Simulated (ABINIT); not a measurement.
# Electron bands of CsPbI₂Br

CsPbI₂Br in the tetragonal space group P4/mmm; a = 6.375 Å and c = 5.962 Å. These bands were computed with PBE in ABINIT (a plane-wave cutoff of 925 eV). Dots are the computed points. Zero is the top of the valence band.

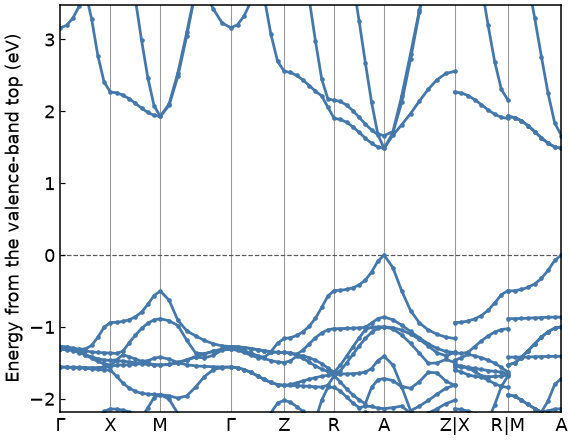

## Questions

1. Where on the path does the valence band peak?
2. Where is the bottom of the conduction band?
3. Is the gap on this path direct, and how large is it?

## Answers

1. At A.
2. At A.
3. Direct, 1.48 eV.

PBE as a rule gives too small a gap, so the measured one is probably larger. Spin–orbit coupling is left out; with Pb and I in the crystal it would split and shift some of these bands, gaps included. The structure is taken as given: this run doesn't tell whether it is the form that the compound takes at room conditions.

Measured cost of this study's runs, whether or not they are used above (ABINIT, PBE, CsPbI2Br, 5 atoms, cutoff 34 Ha), all on 8 MPI ranks of Intel Xeon Platinum 8259CL at 2.50GHz (Skylake/Cascade Lake), shared host:

| run | k-mesh | wall time |
| --- | --- | --- |
| SCF | 4×4×4 | 5.7 min |
| bands | – | 8.6 min |

Each time is that of one step. Some steps read the files of earlier runs, which need not all be listed here.
